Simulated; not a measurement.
# FeAsS (P2_1/c): Sb_S, q = 0

How does the lattice of FeAsS (P2_1/c) respond to Sb_S at charge 0, and which states lie at the filling edge? The model is a cell of 24 host atoms with 1 S taken out and 1 Sb put in.

Method: plane-wave PAW DFT, LDA; relaxation and single points of a defect supercell.

### Step 1. The starting structure

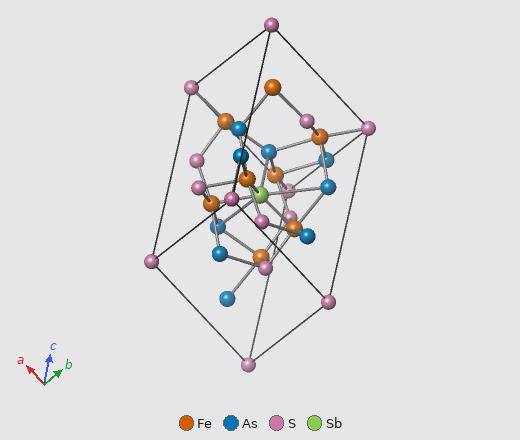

Start, viewed from a free direction; iron orange, arsenic blue, sulfur pink, antimony green. Bonds to atoms that aren't drawn are left out. Some periodic images of atoms are drawn too.

The cell holds 24 atoms: 8 Fe, 8 As, 7 S and 1 Sb. Cell: a = 7.907 Å, b = 6.275 Å, c = 7.890 Å, α = 66.7°, β = 72.5°, γ = 66.5°. It derives from FeAsS (space group P2_1/c). Nearest the centre at fractional (0.519, 0.804, 0.347): Sb24 at 0.00 Å, Fe6 at 2.14 Å, Fe8 at 2.15 Å, Fe1 at 2.16 Å, As11 at 2.37 Å, As9 at 2.98 Å, As14 at 3.01 Å, S20 at 3.10 Å.

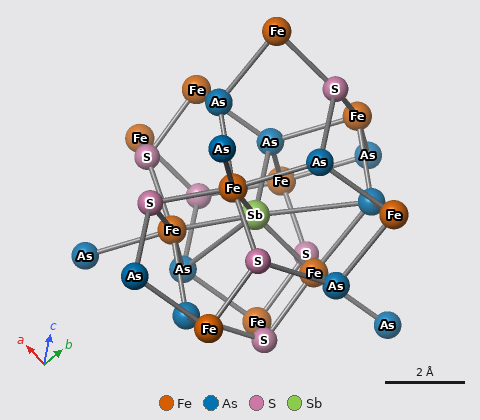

The atoms within 5 Å of the centre.

The host's dielectric constants go in as inputs: principal values (21.95, 22.17, 24.24) for the electrons alone, principal values (32.80, 34.47, 35.91) with the ions, computed on the host (DFPT, PBEsol, on the LDA cell), and a cell off the functional's own equilibrium shifts the ionic part.

The cell's shortest repeat is 6.3 Å.

The total moment is held at 1 μB.

### Step 2. Geometry, LDA

Each atom starts 0.03 Å or so off its site in a random direction. Forces are taken at one point at (¼, ¼, ¼). The electron count is odd, so at least one spin is unpaired; this run locks the moment at 1 μB.

Contents of q0_M1.relax/input.yaml:

```yaml
crystal:
  lattice:
    - [-2.10569692, 5.54420288, 5.22958476]
    - [3.50863805, 0.0, 5.20205048]
    - [5.61433497, 5.54420288, -0.02753428]
  atoms:
    - { symbol: Fe, position: [0.2501495, 0.95264154, 0.2591486] }
    - { symbol: Fe, position: [0.7501495, 0.45264154, 0.7591486] }
    - { symbol: Fe, position: [0.2498505, 0.54735846, 0.2408514] }
    - { symbol: Fe, position: [0.7498505, 0.04735846, 0.7408514] }
    - { symbol: Fe, position: [0.2591486, 0.03806037, 0.7501495] }
    - { symbol: Fe, position: [0.7591486, 0.53806037, 0.2501495] }
    - { symbol: Fe, position: [0.2408514, 0.46193963, 0.7498505] }
    - { symbol: Fe, position: [0.7408514, 0.96193963, 0.2498505] }
    - { symbol: As, position: [0.17922866, 0.19283249, 0.45363353] }
    - { symbol: As, position: [0.67922866, 0.69283249, 0.95363353] }
    - { symbol: As, position: [0.45363353, 0.67430532, 0.67922866] }
    - { symbol: As, position: [0.95363353, 0.17430532, 0.17922866] }
    - { symbol: As, position: [0.04636647, 0.82569468, 0.82077134] }
    - { symbol: As, position: [0.54636647, 0.32569468, 0.32077134] }
    - { symbol: As, position: [0.32077134, 0.30716751, 0.04636647] }
    - { symbol: As, position: [0.82077134, 0.80716751, 0.54636647] }
    - { symbol: S, position: [0.4812877, 0.19573377, 0.65262121] }
    - { symbol: S, position: [0.9812877, 0.69573377, 0.15262121] }
    - { symbol: S, position: [0.15262121, 0.67035732, 0.4812877] }
    - { symbol: S, position: [0.65262121, 0.17035732, 0.9812877] }
    - { symbol: S, position: [0.34737879, 0.82964268, 0.0187123] }
    - { symbol: S, position: [0.84737879, 0.32964268, 0.5187123] }
    - { symbol: S, position: [0.0187123, 0.30426623, 0.84737879] }
    - { symbol: S, position: [0.5187123, 0.80426623, 0.34737879] }
  supercell: [1, 1, 1]
  defects: [{ substitution: { at: 23, symbol: Sb } }]
basis:
  ecutwfc: 420
  xc_grid: 2
hamiltonian:
  xc: lda
  pseudopotentials: { kind: paw, paw: { folder: soft_1 }, xc_functional: pbe }
kpoints:
  mp_grid: { grid: [1, 1, 1], shift: [0.25, 0.25, 0.25] }
magnetization:
  spin_polarized: true
  initial_magnetization: 1
  spin_locking: { lock_magnetization: hard }
scf:
  occupations: { method: fixed }
  max_iter: 60
output:
  forces: true
  charged_corrections:
    epsilon: [[21.97, 0.0, -0.06], [0.0, 24.24, 0.0], [-0.06, 0.0, 22.15]]
    static_epsilon: [[32.93, 0.0, -0.44], [0.0, 35.91, 0.0], [-0.44, 0.0, 34.34]]
relax:
  f_tol: 0.02
  max_steps: 80
  random_displacement: { amplitude: 0.03, seed: 2249 }
checkpoint:
  write: "../q0_M1.relax.run"
  compress: false
  write_wavefunctions: true
  write_every: 100000
```

The run is started by

```bash
$ dft run input.yaml --threads 4 --pin off --max-ram 15073MiB --backend cpu --events-out ev --progress --plain --runs-dir out
```

Numbers of over 12 decimals in the logs are rounded to 6 here.

The program printed:

```text
[... repeated set-up lines and file paths are left out, and long positions are rounded to six places ...]
Engine: dft, aarch64-unknown-linux-gnu
Pseudopotentials: kind: paw
Pseudopotential: Fe, paw, valence charge 16, recommended cutoff 420 eV (normal), soft_1/Fe.paw
Pseudopotential: As, paw, valence charge 15, recommended cutoff 420 eV (normal), soft_1/As.paw
Pseudopotential: S, paw, valence charge 6, recommended cutoff 420 eV (normal), soft_1/S.paw
Pseudopotential: Sb, paw, valence charge 15, recommended cutoff 420 eV (normal), soft_1/Sb.paw
Functional definition: SPW92
  exchange = slater_x
  correlation = pw_c
Crystal: 24 atoms, lattice volume = 324.920 Å³
Basis set: ecut = 420 eV, 6375 PW (Γ), exchange–correlation on 108×90×108 points (8 copies of the dense FFT grid, shifted against one another)
Bands: 184, of which v1, the nominal top of the filled ones, is band 153 counted from 1 (152 counted from 0)
Symmetry: 1 space group operations
k-points: 1
Non-local potential: Fe, projectors of the file, l = 0: 3, l = 1: 2, l = 2: 3, l = 3: 1
Non-local potential: As, projectors of the file, l = 0: 2, l = 1: 2, l = 2: 3, l = 3: 1
Non-local potential: S, projectors of the file, l = 0: 2, l = 1: 2, l = 2: 1
Non-local potential: Sb, projectors of the file, l = 0: 2, l = 1: 2, l = 2: 2, l = 3: 1
PAW form: soft (Blöchl's): semilocal exchange-correlation on the pseudo side does not see the compensation charge
PAW frozen core: Fe, regenerated for the run's functional, and the local potential with it (the file was generated under x = pbe(κ = 0.804, μ = 0.219515), c = pbe(β = 0.066725))
PAW frozen core: As, regenerated for the run's functional, and the local potential with it (the file was generated under x = pbe(κ = 0.804, μ = 0.219515), c = pbe(β = 0.066725))
PAW frozen core: S, regenerated for the run's functional, and the local potential with it (the file was generated under x = pbe(κ = 0.804, μ = 0.219515), c = pbe(β = 0.066725))
PAW frozen core: Sb, regenerated for the run's functional, and the local potential with it (the file was generated under x = pbe(κ = 0.804, μ = 0.219515), c = pbe(β = 0.066725))
PAW one-centre angular grid: Fe, 590 points (default); XC on 64 Gauss nodes
PAW one-centre angular grid: As, 590 points (default); XC on 64 Gauss nodes
PAW one-centre angular grid: S, 110 points (default); XC on 64 Gauss nodes
PAW one-centre angular grid: Sb, 590 points (default); XC on 64 Gauss nodes
Initial density: superposition of atomic densities (chi_scale 0.1, normalization cell, long waves kept (reshape's long-wave potential 0.09 eV rms))
Starting moments: Σ|m| = 1 μB on 24 of 24 sites
Initial wavefunctions: pseudopotential atomic-orbital guess
Functional: x = slater, c = lda
SCF iter   1: F=—  HF=-86005.642334 eV  |F-HF|=—  |Δ(HF+E_count)|=         —  Δρ=9.34e-2 (↑9.25e-2 ↓9.34e-2)  dr2=1.61e2  dr2_m=3.40e-2  M=1.000 μB ∫|m|=1.005 μB  β_m=0.30  ethr=3.10e-3  ⟨swp⟩=5.0  Hψ=1126  notcnv=0  defer=48
preconditioner: auto → Resta (q_TF=auto, 2.700 Å⁻¹)  ε∞=10.0  [insulator: Δε(μ)=0.157 eV  Ē_g=8.428 eV  n_scr=114 (ndim 8)  ℏωp=25.3 eV  f_vac=0.000  ε∞_Penn≈10.0]
spin=Collinear: Resta preconditioning applied to the charge; magnetization (m = ρ↑ − ρ↓) channel mixes plain (no charge-response kernel on spin).
SCF iter   2: F=—  HF=-85993.229589 eV  |F-HF|=—  |Δ(HF+E_count)|=    1.24e1  Δρ=7.47e-2 (↑6.72e-2 ↓7.47e-2)  dr2=4.43e1  dr2_m=1.05e-1  M=1.000 μB ∫|m|=1.011 μB  β_m=0.25  ethr=3.10e-3  ⟨swp⟩=4.0  Hψ=788  notcnv=0  defer=55
SCF iter   3: F=—  HF=-85987.826930 eV  |F-HF|=—  |Δ(HF+E_count)|=    5.40e0  Δρ=2.91e-2 (↑2.64e-2 ↓2.91e-2)  dr2=1.54e1  dr2_m=6.39e-2  M=1.000 μB ∫|m|=1.014 μB  β_m=0.40  ethr=3.10e-3  ⟨swp⟩=3.0  Hψ=727  notcnv=0  defer=50
SCF iter   4: F=—  HF=-85986.727824 eV  |F-HF|=—  |Δ(HF+E_count)|=    1.10e0  Δρ=4.48e-2 (↑4.12e-2 ↓4.48e-2)  dr2=3.07e1  dr2_m=3.41e-2  M=1.000 μB ∫|m|=1.028 μB  β_m=0.33  ethr=3.10e-3  ⟨swp⟩=3.0  Hψ=1047  notcnv=0  defer=54
SCF iter   5: F=—  HF=-85984.113532 eV  |F-HF|=—  |Δ(HF+E_count)|=    2.61e0  Δρ=1.36e-2 (↑8.94e-3 ↓1.36e-2)  dr2=2.03e0  dr2_m=3.42e-2  M=1.000 μB ∫|m|=1.062 μB  β_m=0.37  ethr=3.10e-3  ⟨swp⟩=3.0  Hψ=470  notcnv=0  defer=53
SCF iter   6: F=—  HF=-85984.206552 eV  |F-HF|=—  |Δ(HF+E_count)|=   9.30e-2  Δρ=1.93e-2 (↑1.64e-2 ↓1.93e-2)  dr2=4.98e0  dr2_m=1.37e-2  M=1.000 μB ∫|m|=1.086 μB  β_m=0.29  ethr=6.66e-4  ⟨swp⟩=2.0  Hψ=439  notcnv=0  defer=56  recentre
SCF iter   7: F=—  HF=-85984.005390 eV  |F-HF|=—  |Δ(HF+E_count)|=   2.01e-1  Δρ=6.75e-3 (↑4.58e-3 ↓6.75e-3)  dr2=4.61e-1  dr2_m=7.98e-3  M=1.000 μB ∫|m|=1.099 μB  β_m=0.34  ethr=6.66e-4  ⟨swp⟩=3.0  Hψ=405  notcnv=0  defer=59
SCF iter   8: F=—  HF=-85983.983643 eV  |F-HF|=—  |Δ(HF+E_count)|=   2.17e-2  Δρ=6.80e-3 (↑5.88e-3 ↓6.80e-3)  dr2=6.03e-1  dr2_m=2.04e-3  M=1.000 μB ∫|m|=1.137 μB  β_m=0.23  ethr=1.51e-4  ⟨swp⟩=3.0  Hψ=436  notcnv=0  defer=59
SCF iter   9: F=—  HF=-85983.954498 eV  |F-HF|=—  |Δ(HF+E_count)|=   2.91e-2  Δρ=1.39e-3 (↑1.39e-3 ↓1.04e-3)  dr2=1.44e-2  dr2_m=9.21e-4  M=1.000 μB ∫|m|=1.144 μB  β_m=0.39  ethr=1.51e-4  ⟨swp⟩=2.5  Hψ=393  notcnv=0  defer=59
SCF iter  10: F=—  HF=-85983.956191 eV  |F-HF|=—  |Δ(HF+E_count)|=   1.69e-3  Δρ=2.24e-3 (↑1.76e-3 ↓2.24e-3)  dr2=5.89e-2  dr2_m=5.65e-4  M=1.000 μB ∫|m|=1.158 μB  β_m=0.39  ethr=4.73e-6  ⟨swp⟩=3.0  Hψ=547  notcnv=0  defer=59
SCF iter  11: F=—  HF=-85983.955788 eV  |F-HF|=—  |Δ(HF+E_count)|=   4.03e-4  Δρ=1.68e-3 (↑1.50e-3 ↓1.68e-3)  dr2=3.52e-2  dr2_m=3.35e-4  M=1.000 μB ∫|m|=1.167 μB  β_m=0.32  ethr=4.73e-6  ⟨swp⟩=3.0  Hψ=640  notcnv=0  defer=59
SCF iter  12: F=—  HF=-85983.954969 eV  |F-HF|=—  |Δ(HF+E_count)|=   8.19e-4  Δρ=6.99e-4 (↑5.28e-4 ↓6.99e-4)  dr2=4.72e-3  dr2_m=1.88e-4  M=1.000 μB ∫|m|=1.172 μB  β_m=0.28  ethr=4.73e-6  ⟨swp⟩=2.5  Hψ=449  notcnv=0  defer=59
SCF iter  13: F=—  HF=-85983.954998 eV  |F-HF|=—  |Δ(HF+E_count)|=   2.84e-5  Δρ=3.64e-4 (↑3.64e-4 ↓3.57e-4)  dr2=1.22e-3  dr2_m=9.11e-5  M=1.000 μB ∫|m|=1.178 μB  β_m=0.33  ethr=1.55e-6  ⟨swp⟩=2.0  Hψ=417  notcnv=0  defer=59
SCF iter  14: F=—  HF=-85983.955001 eV  |F-HF|=—  |Δ(HF+E_count)|=   3.63e-6  Δρ=4.47e-4 (↑3.89e-4 ↓4.47e-4)  dr2=2.26e-3  dr2_m=5.23e-5  M=1.000 μB ∫|m|=1.181 μB  β_m=0.27  ethr=3.99e-7  ⟨swp⟩=2.0  Hψ=425  notcnv=0  defer=59
SCF iter  15: F=—  HF=-85983.954914 eV  |F-HF|=—  |Δ(HF+E_count)|=   8.72e-5  Δρ=3.22e-4 (↑2.12e-4 ↓3.22e-4)  dr2=1.02e-3  dr2_m=4.62e-5  M=1.000 μB ∫|m|=1.185 μB  β_m=0.24  ethr=3.99e-7  ⟨swp⟩=2.0  Hψ=423  notcnv=0  defer=59
[...]
SCF iter   8: F=—  HF=-85985.832694 eV  |F-HF|=—  |Δ(HF+E_count)|=   1.72e-7  Δρ=8.14e-6 (↑8.14e-6 ↓8.14e-6)  dr2=4.39e-7  dr2_m=6.98e-8  M=1.000 μB ∫|m|=1.153 μB  β_m=0.31  ethr=1.43e-9  ⟨swp⟩=2.0  Hψ=381  notcnv=0  defer=50
SCF iter   9: F=—  HF=-85985.832694 eV  |F-HF|=—  |Δ(HF+E_count)|=   3.85e-8  Δρ=5.67e-6 (↑5.20e-6 ↓5.67e-6)  dr2=1.20e-7  dr2_m=4.55e-8  M=1.000 μB ∫|m|=1.153 μB  β_m=0.58  ethr=1.44e-10  ⟨swp⟩=2.0  Hψ=385  notcnv=0  defer=50
SCF iter  10: F=—  HF=-85985.832694 eV  |F-HF|=—  |Δ(HF+E_count)|=   1.06e-7  Δρ=1.28e-5 (↑1.28e-5 ↓1.28e-5)  dr2=2.62e-6  dr2_m=1.23e-8  M=1.000 μB ∫|m|=1.153 μB  β_m=0.39  ethr=3.28e-11  ⟨swp⟩=4.5  Hψ=1288  notcnv=0  recentre
iter 11 did not close the SCF: its close was put off for a magnetic moment that had not settled (scf_convergence_deferred on its scf_iter line)
SCF iter  11: F=-85985.832694 eV  HF=-85985.832694 eV  |F-HF|=7.12e-8  |Δ(HF+E_count)|=   1.11e-7  Δρ=3.79e-6 (↑1.83e-6 ↓3.79e-6)  dr2=7.81e-8  dr2_m=1.04e-8  M=1.000 μB ∫|m|=1.153 μB  β_m=0.49  ethr=3.28e-11  ⟨swp⟩=2.0  Hψ=1209  notcnv=0
SCF iter  12: F=—  HF=-85985.832694 eV  |F-HF|=—  |Δ(HF+E_count)|=   1.56e-8  Δρ=5.10e-6 (↑4.64e-6 ↓5.10e-6)  dr2=3.60e-7  dr2_m=4.76e-9  M=1.000 μB ∫|m|=1.152 μB  β_m=0.35  ethr=2.56e-11  ⟨swp⟩=2.0  Hψ=488  notcnv=0  defer=50  recentre
iter 13 did not close the SCF: its close was put off for a magnetic moment that had not settled (scf_convergence_deferred on its scf_iter line)
SCF iter  13: F=-85985.832694 eV  HF=-85985.832694 eV  |F-HF|=3.45e-8  |Δ(HF+E_count)|=   1.40e-8  Δρ=2.24e-6 (↑1.65e-6 ↓2.24e-6)  dr2=3.67e-8  dr2_m=3.37e-9  M=1.000 μB ∫|m|=1.152 μB  β_m=0.38  ethr=2.56e-11  ⟨swp⟩=2.0  Hψ=1059  notcnv=0
iter 14 did not close the SCF: its close was put off for a magnetic moment that had not settled (scf_convergence_deferred on its scf_iter line)
SCF iter  14: F=-85985.832694 eV  HF=-85985.832694 eV  |F-HF|=4.85e-8  |Δ(HF+E_count)|=   1.43e-9  Δρ=2.20e-6 (↑1.60e-6 ↓2.20e-6)  dr2=5.02e-8  dr2_m=1.33e-9  M=1.000 μB ∫|m|=1.152 μB  β_m=0.33  ethr=1.20e-11  ⟨swp⟩=2.0  Hψ=829  notcnv=0
SCF iter  15: F=-85985.832694 eV  HF=-85985.832694 eV  |F-HF|=7.92e-9  |Δ(HF+E_count)|=   1.64e-9  Δρ=1.03e-6 (↑1.03e-6 ↓8.19e-7)  dr2=8.58e-9  dr2_m=3.91e-10  M=1.000 μB ∫|m|=1.152 μB  ethr=1.20e-11  ⟨swp⟩=2.0  Hψ=767  notcnv=0
SCF 6 converged in 15 iterations: F = -85985.832694 eV  dr2 = 8.58e-9
relax step   6: F+E_penalty+E_count = -85985.83269436 eV  Δ(F+E_penalty+E_count) = -3.438e-4 eV  max|allowed force component| = 1.320e-2 eV/Å  Δτ_max = 0.0032 Å  (15 SCF iters, accepted)
NSCF: frozen V_eff on 1 k-points
the band table was solved once a step of the walk had ended and its energy, with any forces and stress, was formed, with the checks that follow a solve (1550 applications of the Hamiltonian). They found nothing against the state; [...]
SCF converged after 15 iterations
Stability checked in part: among states of this total moment the steps that led to this state did not find it unstable. No probe was made; neither looks for a lower state of another moment (fixed_total_moment; see scf.lower_state_search)
Magnetization: 1.0000 μB (153.0000 up, 152.0000 down)
Absolute magnetization: 1.1720 μB (∫|ρ↑−ρ↓|, with the PAW one-centre terms)
Spin contamination: 0.0067 ħ² per cell (⟨S²⟩ above its minimum at these occupations)
Per-site moments (μB) at R_I (Å): [(0.272980, 0.862331), (0.093716, 0.882268), (0.081110, 0.881860), [... 21 left out ...]
Free energy (F): -85985.832694 eV
Harris-Foulkes:  -85985.832694 eV  (|F-HF|=7.92e-9)
Internal energy: -85985.832694 eV  (E = F + TS)
E sigma→0 (E₀):  -85985.832694 eV
Fermi energy:    14.663192 (↑ 14.663192, ↓ 14.546276) eV
--- Per-component energies (eV) ---
  E_band       = -3274.790173
  E_kinetic    = 4444.940714
  E_local      = -37053.011735  (includes V_loc(G=0)·N_el)
  E_nonlocal   = -128.221470
  E_hartree    = 17956.427550
  E_xc         = -2202.906626
  E_vxc        = -2459.229215  (∫ρ·V_xc dr)
  E_paw        = -34467.438950  (= ΣΔE_a)
  E_vpaw       = -3992.123660  (= ΣTr[D̂ρ^β])
  E_aug_tail   = -0.007419  (compensation charges beyond the density's cutoff)
  E_ewald      = -34557.060077
  E_core_change = 21.445317  (= ΣΔE_core)
  E_smearing   = -0.000000  (= −TS)
  E_closure    = -0.000000  (closes the sum)
  Σ components = -85985.832694   (vs F -85985.832694, Δ=0.00e0)
--- Forces (eV/Å), atoms counted from 1 ---
  atom   1  Fe    -0.00490231     0.00610964    -0.00301361
  atom   2  Fe    -0.00454167     0.00241002    -0.00234936
  atom   3  Fe     0.00509131     0.00146431     0.00430397
  atom   4  Fe    -0.00204880     0.00296118    -0.00615064
  atom   5  Fe    -0.00012246     0.00475727    -0.00294442
  atom   6  Fe    -0.00833332     0.00036232     0.00041758
  atom   7  Fe    -0.00229332     0.00068071     0.00400133
  atom   8  Fe     0.00558900    -0.00454715    -0.00509382
  atom   9  As     0.01117563    -0.00377573     0.00485043
  atom  10  As     0.00118232    -0.00406275     0.00523422
  atom  11  As    -0.01161152     0.00722240     0.00778788
  atom  12  As    -0.00171456     0.00234311    -0.00036170
  atom  13  As     0.00965263    -0.00562625    -0.00370008
  atom  14  As     0.00565859     0.00442661     0.00561376
  atom  15  As    -0.00327857     0.00407522    -0.00418897
  atom  16  As    -0.00191005    -0.00923440    -0.00167370
  atom  17  S     -0.00348959     0.00096857    -0.00521515
  atom  18  S     -0.00114260     0.00053373    -0.00844802
  atom  19  S     -0.00032804    -0.01320514    -0.00930684
  atom  20  S      0.00235491     0.00249829    -0.00198840
  atom  21  S      0.00195675     0.00488791     0.00441717
  atom  22  S      0.00034454    -0.01000058     0.00847346
  atom  23  S      0.00358645    -0.00101810     0.00293456
  atom  24  Sb    -0.00087206     0.00575738     0.00640255
  max |Σ_I F_I| component: 1.14e-5 eV/Å
--- Band table (eV) ---
  k-point 0 ↑: bands = ["-71.3315", "-71.2618", "-71.2587", "-71.2493", [... 176 left out ...] "20.4484", "21.2886", "21.7163", "21.8519"]
  k-point 0 ↓: bands = ["-71.1984", "-71.1743", "-71.1675", "-71.1565", [... 176 left out ...] "20.4787", "21.3140", "21.7344", "21.8714"]
--- Relaxed structure (6 steps of the walk, 6 accepted, 0 SCFs on fresh bases) ---
  F+E_penalty+E_count = -85985.83269436 eV   max|allowed force component| = 1.320e-2 eV/Å
  atoms:
    - { symbol: Fe, position: [0.229905, 0.954087, 0.255986] }
    - { symbol: Fe, position: [0.749836, 0.450824, 0.760652] }
    - { symbol: Fe, position: [0.252821, 0.544400, 0.238941] }
    - { symbol: Fe, position: [0.751103, 0.048156, 0.737922] }
    - { symbol: Fe, position: [0.256551, 0.039891, 0.752312] }
    - { symbol: Fe, position: [0.771540, 0.527152, 0.241460] }
    - { symbol: Fe, position: [0.241964, 0.459266, 0.751359] }
    - { symbol: Fe, position: [0.760209, 0.969719, 0.240973] }
    - { symbol: As, position: [0.172698, 0.190188, 0.455303] }
    - { symbol: As, position: [0.680908, 0.690671, 0.954106] }
    - { symbol: As, position: [0.447196, 0.657354, 0.709482] }
    - { symbol: As, position: [0.953423, 0.182505, 0.170896] }
    - { symbol: As, position: [0.047820, 0.830037, 0.818119] }
    - { symbol: As, position: [0.548777, 0.332181, 0.319151] }
    - { symbol: As, position: [0.321245, 0.305044, 0.047117] }
    - { symbol: As, position: [0.825237, 0.810113, 0.542487] }
    - { symbol: S, position: [0.483595, 0.188626, 0.650408] }
    - { symbol: S, position: [0.987788, 0.689005, 0.145540] }
    - { symbol: S, position: [0.152658, 0.659851, 0.482484] }
    - { symbol: S, position: [0.657848, 0.162199, 0.981819] }
    - { symbol: S, position: [0.346599, 0.837499, 0.019545] }
    - { symbol: S, position: [0.845371, 0.337973, 0.515968] }
    - { symbol: S, position: [0.016806, 0.313919, 0.845863] }
    - { symbol: Sb, position: [0.509600, 0.817241, 0.365193] }
```

Elapsed: 1.8 min, on 4 threads of Arm Neoverse N1, shared host; peak memory 1 GiB.

[end of part 1 of 2]

[Logs are printed without paths, hosts, clocks, repeated set-up lines and the standing remarks that a program may print on its own settings, such as how far it seeks lower states.]

[Hosts, paths, dates, database ids (printed as entryN), source tags and the programs' standing remarks are cut or masked in the printed files.]

[A defect's name tells the site on which it was built; relaxed atoms can leave that site.]

[For some hosts the program warned that the k-mesh of the response run may be too coarse for force constants and the static dielectric constant; such warnings are not shown here.]
